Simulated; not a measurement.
# Atomic motion in the optical modes of TlS

TlS, tetragonal, space group P4/nmm (No. 129); a = 5.021 Å and c = 3.826 Å. The arrows show how the atoms move in three of the vibrations at the zone centre; half a period later all arrows turn round. Modes computed with PBEsol by linear response, at the computed lattice constants.

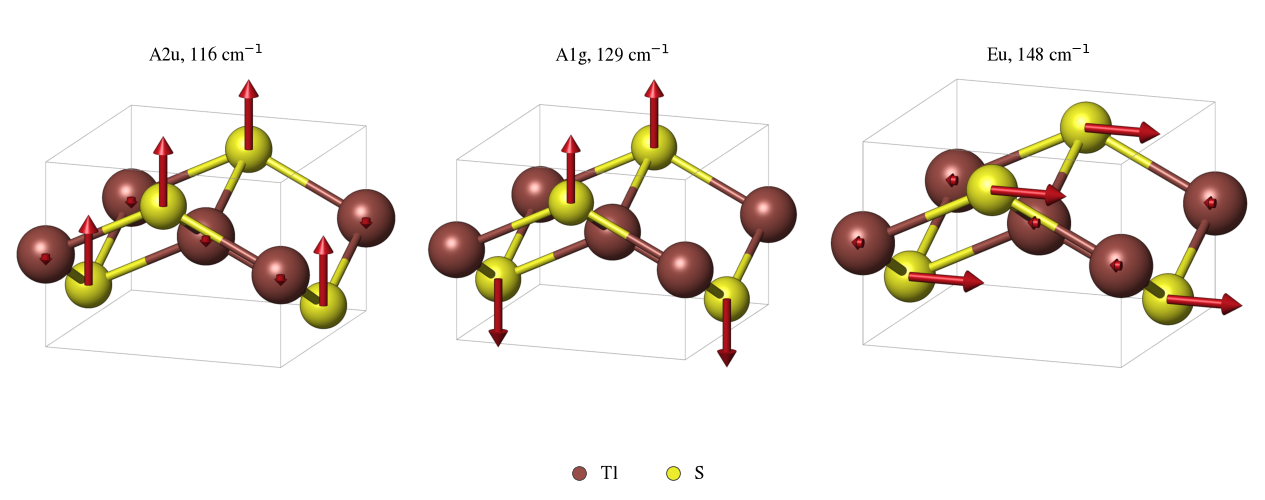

- The A2u mode at 116 cm⁻¹: S has 86 % of the kinetic energy.
- The A1g mode at 129 cm⁻¹: only S atoms move.
- The Eu mode at 148 cm⁻¹ is twofold, so the motion can also point elsewhere; in it S has 86 % of the kinetic energy.

The run says nothing on whether this crystal structure is the stable one.

Cost of the run (DFPT phonons, PBEsol, TlS, 4 atoms, k-mesh 8×8×12, cutoff 420 eV): 48 s of wall time on 4 threads of Arm Neoverse V1, shared host.
